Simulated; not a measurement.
# The cluster Se3−: geometry, orbitals and charge

Aim: characterise the cluster Se3− as a doublet: its structure, frontier levels and distribution of charge and spin.

Method: UKS PBE0-D4/def2-TZVPD; program: unnamed code, Gaussian basis.

Levels to be run: a search for the lowest solution at PBE0-D4/def2-SVP; a single point at PBE0-D4/def2-TZVPD.

## Step 1: The structure

The geometry is that of the doublet, from an earlier relaxation (PBE0-D4/def2-TZVPD). At that level it is the lowest of the isomers that a small search found.

3 atoms, charge -1, spin multiplicity 2.

Atoms are counted from 1 here; the program's logs count them from 0.

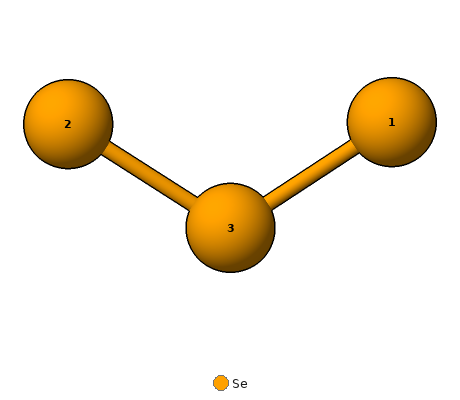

The structure; selenium orange; atoms are numbered from 1 in the order of the file.

The ion is computed in the gas phase, without counter-ions or solvent.

Bonds by kind at the end (by distance):

| bond | count | shortest (Å) | longest (Å) |
| --- | --- | --- | --- |
| Se–Se | 2 | 2.269 | 2.269 |

## Step 2: Searching for the lowest solution, PBE0-D4/def2-SVP

start.molden holds the orbitals of an earlier run on this state, given as this run's starting guess.

File in.yaml:

```yaml
crystal:
  periodic: [false, false, false]
  atoms:
    - {symbol: Se, position_ang: [1.851010, -0.498853, -0.350702]}
    - {symbol: Se, position_ang: [-1.475789, 1.229792, 0.328327]}
    - {symbol: Se, position_ang: [-0.375231, -0.730949, 0.022375]}
basis:
  gaussian: {orbitals: def2-SVP, initial_orbitals: start.molden}
total_charge: -1
magnetization: {spin_polarized: true, initial_magnetization: 1}
hamiltonian: {xc: pbe0, dispersion: d4}
output: {orbitals: {seedname: orbitals}}
```

Launch:

```bash
$ dft run in.yaml --threads 4 --pin off --events-out ev --progress --plain --max-ram 3916MiB
```

Log:

```text
Functional definition: PBE0
  name "PBE0"
  cite "Adamo & Barone, J. Chem. Phys. 110, 6158 (1999) doi:10.1063/1.478522"
  cite "Perdew, Burke & Ernzerhof, Phys. Rev. Lett. 77, 3865 (1996) doi:10.1103/PhysRevLett.77.3865"
  parent pbe
  parameter a = 0.25
  parameter kappa = 0.804
  parameter beta = 0.06672455060314922
  exchange = (1 - a)*pbe_x(kappa = kappa, mu = beta*pi^2/3) + a*exact_x
  correlation = pbe_c(beta = beta)
921 factors; integrals over basis functions are off by at most 8.2e-4 eV
mean field evaluation 1: about -195989.1143 eV, gradient 6.5e1 eV
mean field evaluation 2: about -195996.8533 eV, gradient 1.1e1 eV
mean field evaluation 4: about -196003.0139 eV, gradient 1.9e0 eV
mean field evaluation 8: about -196004.3862 eV, gradient 1.4e0 eV
mean field evaluation 16: about -195997.1759 eV, gradient 3.7e1 eV
mean field evaluation 32: about -196003.3764 eV, gradient 5.4e0 eV
mean field -196004.41024437 eV, -7203.0292199196 hartree, gradient 1.7e-5 eV, S^2 0.752282; 3 other end points of the search recorded, 0 dependent functions left out
reference -196004.41026107 eV, -7203.0292205332 hartree; 52, 51 occupied and 44, 45 virtual orbitals, 921 factors
Total energy: -196004.52003221 eV, -7203.0332545482 hartree
```

Wall time 4.7 s (4 threads of Arm Neoverse V1, shared host).

Report: HOMO -0.56 eV, LUMO 1.68 eV (over both spins); ⟨S²⟩ 0.752 (pure: 0.75).

## Step 3: Single point, PBE0-D4/def2-TZVPD

in.yaml, as its differences from that of step 2:

```diff
@@ -7,3 +7,3 @@
 basis:
-  gaussian: {orbitals: def2-SVP, initial_orbitals: start.molden}
+  gaussian: {orbitals: def2-TZVPD, initial_orbitals: start.molden}
 total_charge: -1
@@ -11,2 +11,3 @@
 hamiltonian: {xc: pbe0, dispersion: d4}
+scf: {omitted_lower_state_checks: [starts]}
 output: {orbitals: {seedname: orbitals}}
```

Same command.

Log, shortened:

```text
Functional definition: PBE0
  name "PBE0"
  cite "Adamo & Barone, J. Chem. Phys. 110, 6158 (1999) doi:10.1063/1.478522"
  cite "Perdew, Burke & Ernzerhof, Phys. Rev. Lett. 77, 3865 (1996) doi:10.1103/PhysRevLett.77.3865"
  parent pbe
[...]
1092 factors; integrals over basis functions are off by at most 1.1e-3 eV
[...]
mean field -196028.87261407 eV, -7203.9281954251 hartree, gradient 3.0e-5 eV, S^2 0.754737; 0 other end points of the search recorded, 0 dependent functions left out
reference -196028.87265216 eV, -7203.9281968246 hartree; 52, 51 occupied and 119, 120 virtual orbitals, 1092 factors
Total energy: -196028.98242330 eV, -7203.9322308396 hartree
Checks for a lower state left out: starts
```

It took 7.5 s on 4 threads of Arm Neoverse V1, shared host; peak memory 0.62 GiB.

From the report: HOMO -1.13 eV, LUMO 1.09 eV (over both spins); ⟨S²⟩ 0.755 (pure: 0.75).

Mulliken charges, from this run's orbitals:

| atom | value (e) |
| --- | --- |
| Se1 | -0.53 |
| Se2 | -0.53 |
| Se3 | 0.07 |

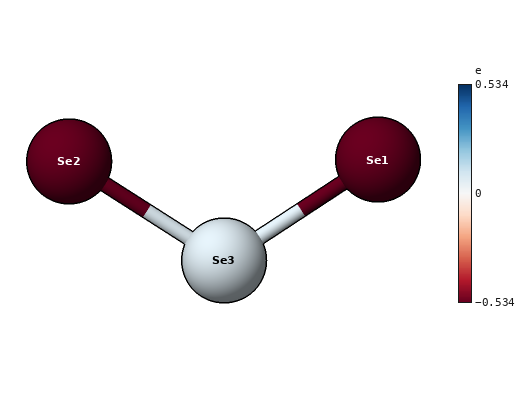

Mulliken charges, from this run's orbitals, as colours on the atoms.

Mulliken spin populations:

| atom | value (e) |
| --- | --- |
| Se1 | 0.32 |
| Se2 | 0.32 |
| Se3 | 0.36 |

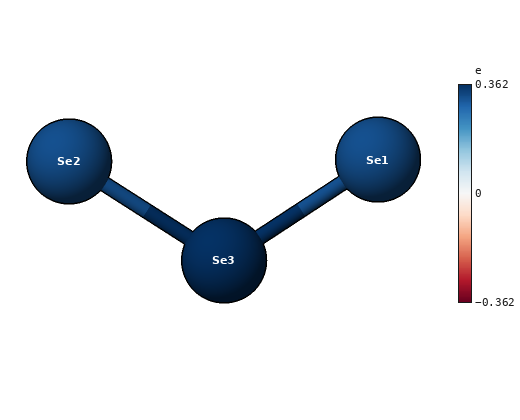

Mulliken spin populations, as colours on the atoms.

Largest Mayer bond orders: Se1–Se3 1.22; Se2–Se3 1.22; Se1–Se2 0.29.

## Step 4: Results

| quantity | value |
| --- | --- |
| point group | C2v |
| commonest bond | Se–Se, 2 of mean length 2.269 Å |
| HOMO, LUMO at PBE0-D4/def2-TZVPD (over both spins) | -1.13, 1.09 eV |
| ⟨S²⟩ | 0.755 |

No usable vibrations, so a minimum isn't proven. Whether this spin is the lowest isn't tested here.
